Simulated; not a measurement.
# HfSiO4 (I4_1/amd): P in place of Hf, part 2 of 2

What happens around P in place of Hf in HfSiO4 (I4_1/amd)? The defect sits in a supercell of 36 host atoms, whose cell is held, in several charge states.

DFT PBEsol, scalar-relativistic, plane waves, PAW. The steps go on from the part before.

## 7. The output, continued: P_Hf, charge +0, atoms relaxed at the host's cell

The log, continued, shortened:

```text
[...]
--- Relaxed structure (6 steps of the walk, 6 accepted, 0 SCFs on fresh bases) ---
  F+E_penalty+E_count = -95963.87771367 eV   max|allowed force component| = 1.010e-2 eV/Å
  atoms:
    - { symbol: P, position: [0.3333333333333333, 0.3333333333333333, 0.6666666666666666] }
    - { symbol: Hf, position: [1.0001455965063022, 1.0001455965063022, 0.00029119301260399676] }
    - { symbol: Hf, position: [0.6665210701603647, 0.6665210701603647, 0.33304214032072926] }
    - { symbol: Hf, position: [0.08333333333333337, 0.5833333333333333, 0.16666666666666663] }
    - { symbol: Hf, position: [0.7502846301105915, 0.2502846301105915, 0.5005692602211829] }
    - { symbol: Hf, position: [0.4163820365560752, 0.9163820365560753, 0.8327640731121503] }
    - { symbol: Si, position: [0.5833333333333333, 0.08333333333333338, 0.16666666666666663] }
[...]
     8     Si      2.3741    -0.0004
     9     Si      2.3649    -0.0002
    10     Si      2.3649    -0.0002
    11     Si      2.3610    -0.0001
    12      O      6.6851     0.0304
    13      O      6.6988     0.0001
    14      O      6.7013     0.0007
    15      O      6.6992     0.0031
    16      O      6.6654     0.0531
    17      O      6.6968     0.0003
    18      O      6.6992     0.0031
    19      O      6.6654     0.0531
    20      O      6.6968     0.0003
    21      O      6.7013     0.0007
    22      O      6.6851     0.0304
    23      O      6.6988     0.0001
    24      O      6.7013     0.0007
    25      O      6.6988     0.0001
    26      O      6.6851     0.0304
    27      O      6.6992     0.0031
    28      O      6.6968     0.0003
    29      O      6.6654     0.0531
    30      O      6.6992     0.0031
    31      O      6.6968     0.0003
    32      O      6.6654     0.0531
    33      O      6.6851     0.0304
    34      O      6.7013     0.0007
    35      O      6.6988     0.0001
  spilling = 0.006614 (of n_electrons = 303.000000)
```

It took 47 s on 8 threads of Arm Neoverse V1, shared host; peak memory 2.4 GiB.

The steps of the relaxation:

```
step  energy from step 1 (eV/cell)  largest force component (eV/Å)
   1                        0.0000                          0.9679
   2                       -0.0726                          0.7221
   3                       -0.0986                          0.2605
   4                       -0.1022                          0.0415
   5                       -0.1026                          0.0302
   6                       -0.1029                          0.0101
```

Step 1 is the start.

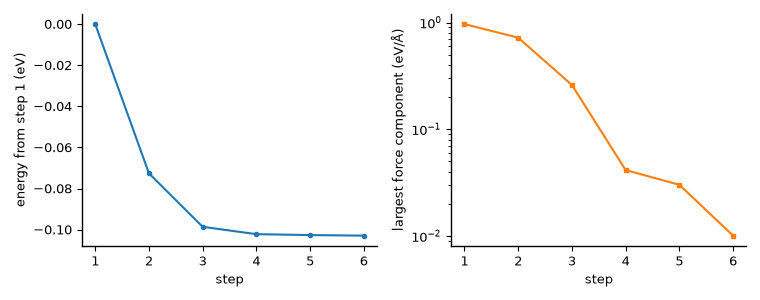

How energy and force went from step to step.

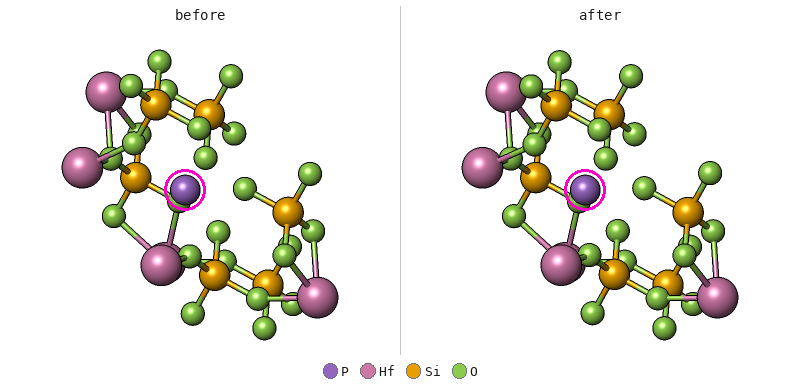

Before and after, at one scale. Each atom of the cell is drawn once, at one copy chosen for all pictures, so bonds across the cell's faces may be missing.

The largest move, 0.04 Å, is shared by several atoms, O23 among them.

It ends with free energy -95963.878 eV, no gap on the mesh, cell moment 0.50 μB.

## 8. Charge +1, atoms relaxed

The input, input.yaml:

```yaml
crystal:
  lattice:
    - [0.0, -6.5820233891, 0.0]
    - [-6.5820233891, 0.0, 0.0]
    - [3.2910116945, 3.2910116945, -8.9492009149]
  atoms:
    - { symbol: P, position: [0.3333333333, 0.3333333333, 0.6666666667] }
    - { symbol: Hf, position: [1.0001455965, 1.0001455965, 0.000291193] }
    - { symbol: Hf, position: [0.6665210702, 0.6665210702, 0.3330421403] }
    - { symbol: Hf, position: [0.0833333333, 0.5833333333, 0.1666666667] }
    - { symbol: Hf, position: [0.7502846301, 0.2502846301, 0.5005692602] }
    - { symbol: Hf, position: [0.4163820366, 0.9163820366, 0.8327640731] }
    - { symbol: Si, position: [0.5833333333, 0.0833333333, 0.1666666667] }
    - { symbol: Si, position: [0.2498833673, 0.7498833673, 0.4997667346] }
    - { symbol: Si, position: [0.9167832994, 0.4167832994, 0.8335665987] }
    - { symbol: Si, position: [0.4982436061, 0.4982436061, -0.0035127877] }
    - { symbol: Si, position: [0.1684230605, 0.1684230605, 0.336846121] }
    - { symbol: Si, position: [0.8333333333, 0.8333333333, 0.6666666667] }
    - { symbol: O, position: [0.4135117735, 0.229644226, 0.4592884519] }
    - { symbol: O, position: [0.078446453, 0.8941862574, 0.7883725148] }
    - { symbol: O, position: [0.7440932837, 0.5595828858, 0.1191657716] }
    - { symbol: O, position: [0.6439122579, 0.9591455082, 0.2878245157] }
    - { symbol: O, position: [0.3120532099, 0.625443088, 0.6241064198] }
    - { symbol: O, position: [0.9772924664, 0.2924636793, 0.9545849327] }
    - { symbol: O, position: [0.6439122579, 0.3286790076, 0.2878245157] }
    - { symbol: O, position: [0.3120532099, 0.9986633318, 0.6241064198] }
    - { symbol: O, position: [0.9772924664, 0.6621212534, 0.9545849327] }
    - { symbol: O, position: [0.3750724879, 0.5595828858, 0.1191657716] }
    - { symbol: O, position: [0.0457766784, 0.229644226, 0.4592884519] }
    - { symbol: O, position: [0.7099260618, 0.8941862574, 0.7883725148] }
    - { symbol: O, position: [0.1070837809, 0.2915941787, 0.2141675617] }
    - { symbol: O, position: [0.7724804093, 0.9567406049, 0.5449608185] }
    - { symbol: O, position: [0.4370224407, 0.6208899883, 0.8740448814] }
    - { symbol: O, position: [0.3379876591, 0.0227544088, 0.0455088176] }
    - { symbol: O, position: [0.0045454132, 0.6893742003, 0.3787484006] }
    - { symbol: O, position: [0.6680033349, 0.3546134568, 0.7092269135] }
    - { symbol: O, position: [0.7075211585, 0.0227544088, 0.0455088176] }
    - { symbol: O, position: [0.3742029874, 0.6893742003, 0.3787484006] }
    - { symbol: O, position: [0.0412235787, 0.3546134568, 0.7092269135] }
    - { symbol: O, position: [0.4370224407, 0.2531548931, 0.8740448814] }
    - { symbol: O, position: [0.1070837809, 0.922573383, 0.2141675617] }
    - { symbol: O, position: [0.7724804093, 0.5882202136, 0.5449608185] }
  host:
    lattice:
      - [-3.2910116945, 3.2910116945, 2.9830669716]
      - [3.2910116945, -3.2910116945, 2.9830669716]
      - [3.2910116945, 3.2910116945, -2.9830669716]
    atoms:
      - { symbol: Hf, position: [0.0, 0.0, 0.0] }
      - { symbol: Hf, position: [0.75, 0.25, 0.5] }
      - { symbol: Si, position: [0.25, 0.75, 0.5] }
      - { symbol: Si, position: [0.5, 0.5, 0.0] }
      - { symbol: O, position: [0.133333403, 0.3181250468, 0.8152083562] }
      - { symbol: O, position: [0.0681250468, 0.7529166906, 0.6847916438] }
      - { symbol: O, position: [0.0681250468, 0.383333403, 0.3152083562] }
      - { symbol: O, position: [0.5029166906, 0.3181250468, 0.1847916438] }
      - { symbol: O, position: [0.6818749532, 0.4970833094, 0.8152083562] }
      - { symbol: O, position: [0.616666597, 0.9318749532, 0.6847916438] }
      - { symbol: O, position: [0.2470833094, 0.9318749532, 0.3152083562] }
      - { symbol: O, position: [0.6818749532, 0.866666597, 0.1847916438] }
total_charge: 1
basis:
  ecutwfc: 420
  xc_grid: 2
kpoints:
  mp_grid: { grid: [2, 2, 2], shift: [0.0, 0.0, 0.0] }
hamiltonian:
  xc: pbesol
scf:
  occupations: { method: gaussian, width: 0.02 }
output:
  forces: true
  stress: false
  eigenvalues: true
  charged_corrections:
    defect_position: [0.33333333, 0.33333333, 0.66666667]
    epsilon: [[12.0171, 0.0, 0.0], [0.0, 12.0171, 0.0], [0.0, 0.0, 11.9651]]
relax:
  adjacent_minimum: "off"
  f_tol: 0.03
  max_steps: 40
```

The run is started by

```console
$ dft run input.yaml --threads 8 --pin off --max-ram 16384MiB --backend cpu --events-out ev --progress --plain --runs-dir out
```

The log of the run, shortened:

```text
Warning: RAYON_NUM_THREADS=8 ignored (pool sized by the plan → 8); use --threads N
[...]
[... 6 set-up lines as earlier in the session ...]
[...]
Crystal: 36 atoms, lattice volume = 387.707 Å³
Basis set: ecut = 420 eV, 7565 PW (Γ), exchange–correlation on 90×90×144 points (8 copies of the dense FFT grid, shifted against one another)
Bands: 187, of which v1, the nominal top of the filled ones, is band 151 counted from 1 (150 counted from 0)
[... 1 set-up line as earlier in the session ...]
[...]
relax step   8: F+E_penalty+E_count = -95973.39630418 eV  Δ(F+E_penalty+E_count) = -1.801e-3 eV  max|allowed force component| = 4.307e-2 eV/Å  Δτ_max = 0.0079 Å  (5 SCF iters, dr2 threshold 2.23e-6 eV, accepted)
[...]
relax step   9: F+E_penalty+E_count = -95973.39652572 eV  Δ(F+E_penalty+E_count) = -2.215e-4 eV  max|allowed force component| = 1.355e-2 eV/Å  Δτ_max = 0.0027 Å  (6 SCF iters, accepted)
SCF converged after 6 iterations
Free energy (F): -95973.396526 eV
[...]
E sigma→0 (E₀):  -95973.396525 eV
Entropy (-TS):   -0.000001 eV (-0.000 meV/atom)
Fermi energy:    9.251579 eV
[...]
--- Forces (eV/Å), atoms counted from 1 ---
  atom   1  P      0.00000000     0.00000000     0.00000000
  atom   2  Hf    -0.00000000    -0.00000000    -0.00003289
  atom   3  Hf     0.00000000     0.00000000     0.00003289
  atom   4  Hf    -0.00000000     0.00000000    -0.00000000
  atom   5  Hf     0.00000000     0.00000000     0.00155940
  atom   6  Hf    -0.00000000    -0.00000000    -0.00155940
  atom   7  Si    -0.00000000    -0.00000000     0.00000000
  atom   8  Si    -0.00000000    -0.00000000    -0.01110089
[...]
```

## 9. The output, continued: P_Hf, charge +1, atoms relaxed at the host's cell

The log, continued, shortened:

```text
  atom  33  O     -0.00000000     0.00557809    -0.00437775
  atom  34  O      0.00957830    -0.00000000    -0.00334843
  atom  35  O      0.00028216     0.00000000     0.00451029
  atom  36  O     -0.00965393     0.00000000     0.00107225
[...]
--- Charged-cell corrections in eV (Makov–Payne, q = +1.000 e, ε = [12.017, 12.017, 11.965]) ---
  F (periodic)     = -95973.396526  (uncorrected; the corrections below are reported, never added to it)
[...]
  F Makov-Payne    = -95973.170762  (F + E_corr1; no measured alignment; for a localised charge, not one spread in a band: unchecked)
  no potential alignment in this run, which stands beside a crystal: run the host's input off dft write-host-input, and read the two finished runs by dft place-levels (neither reads a slab, a wire or a sheet, whose cell leaves a vacuum)
--- Band table (eV) ---
[...]
    - { symbol: O, position: [0.7726480103409173, 0.957644200731218, 0.5452960206818346] }
    - { symbol: O, position: [0.42827708401289255, 0.6029128866987914, 0.856554168025785] }
    - { symbol: O, position: [0.3386267259767684, 0.02171826218003368, 0.043436524360067334] }
    - { symbol: O, position: [0.0028259534748215354, 0.6885343135178189, 0.37706862703563765] }
    - { symbol: O, position: [0.6664159014077, 0.355940112286018, 0.7118802245720359] }
    - { symbol: O, position: [0.7048097983832988, 0.021718262180033678, 0.04343652436006733] }
    - { symbol: O, position: [0.374242673560816, 0.6885343135178188, 0.37706862703563765] }
    - { symbol: O, position: [0.04546432316433585, 0.35594011228601796, 0.7118802245720358] }
    - { symbol: O, position: [0.4282770840128926, 0.2536412813269937, 0.856554168025785] }
    - { symbol: O, position: [0.10989809235090467, 0.9259068747410997, 0.21979618470180934] }
    - { symbol: O, position: [0.7726480103409175, 0.587651819950617, 0.5452960206818349] }
```

It took 39 s on 8 threads of Arm Neoverse V1, shared host; peak memory 1.6 GiB.

Relaxation path:

```
step  energy from step 1 (eV/cell)  largest force component (eV/Å)
   1                        0.0000                          0.7046
   2                       -0.0600                          0.5081
   3                       -0.1217                          0.3652
  4x                       -0.0470                          0.9714
   5                       -0.1451                          0.3663
   6                       -0.1687                          0.1644
   7                       -0.1723                          0.1052
   8                       -0.1741                          0.0431
   9                       -0.1743                          0.0135
```

Step 1 is the start. 1 step was tried and not accepted (4; marked x where the table lists them).

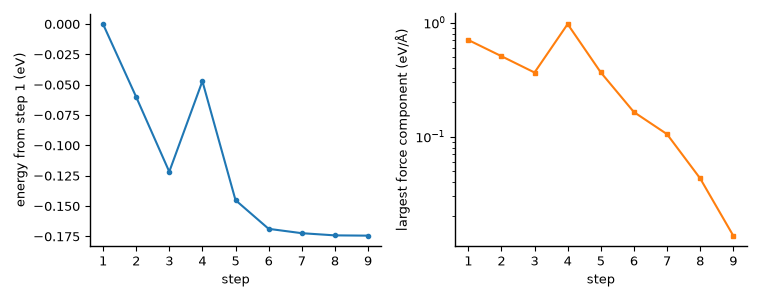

How energy and force went from step to step.

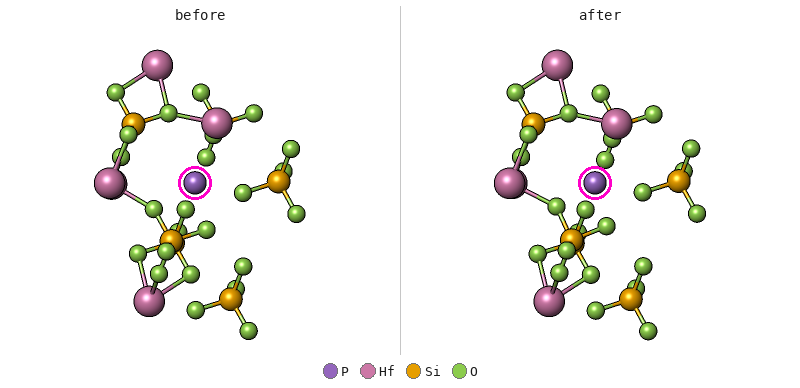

Before and after, at one scale. Each atom of the cell is drawn once, at one copy chosen for all pictures, so bonds across the cell's faces may be missing.

The largest move, 0.17 Å, is shared by several atoms, O23 among them.

Result: free energy -95973.397 eV, gap on the mesh 0.12 eV.

## 10. How the shell moved

| state | neighbours of the first change (round the atom where it ends) | largest move from the ideal sites (Å) | cell moment (μB) | gap on the mesh (eV) |
| --- | --- | --- | --- | --- |
| ideal sites | 4 O at 2.11, 4 O at 2.25 Å |  | 0.00 |  |
| charge 0 | 4 O at 2.10, 4 O at 2.22 Å | 0.04 | 0.50 | none |
| charge +1 | 4 O at 2.05, 4 O at 2.08 Å | 0.21 | 0.00 | 0.12 |

## 11. Charge states against the Fermi level

dft place-levels adds the point-charge and alignment terms and sets the Fermi level at the host's valence top:

```
charge  point-charge term (eV)  alignment (eV)  energy over the neutral state (eV)
    +1                    0.23           -0.69                               -0.09
     0                    0.00            0.00                                0.00
```

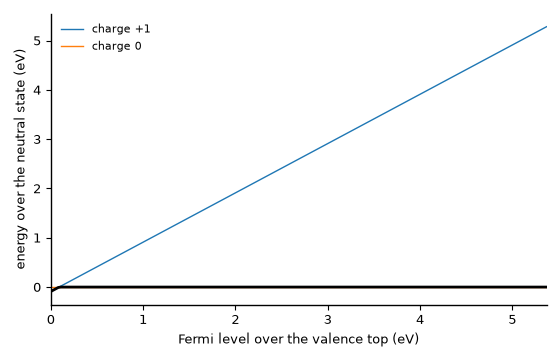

Energy of each charge state across the gap; the thick line is the lowest.

## 12. What came out

This closing draws on all 2 parts.

```
                              quantity           value
             formation energy, neutral        10.86 eV
                 largest move, neutral          0.04 Å
                              host gap         5.37 eV
transition levels over the valence top  (+1/0) 0.09 eV
```

In words: With atoms taken from and given to the elements' standard states, the neutral defect costs 10.86 eV; that is one limit of the chemical potentials, and it holds no correction for gases. In the neutral cell the 8 nearest neighbours move in by 0.03 Å on average. With charge the mean shift is -0.12 Å at +1. Of the charges run, across the gap the lowest goes +1 → 0. The program doubts the potential alignment. The levels are placed in the host's semilocal Kohn-Sham gap. A cell of 36 atoms is small: the defect feels its images, and no test of size was made. Spin–orbit coupling is left out.

In a charged cell the pressure and stress hold a term of the neutralising background, so they aren't those of the solid.
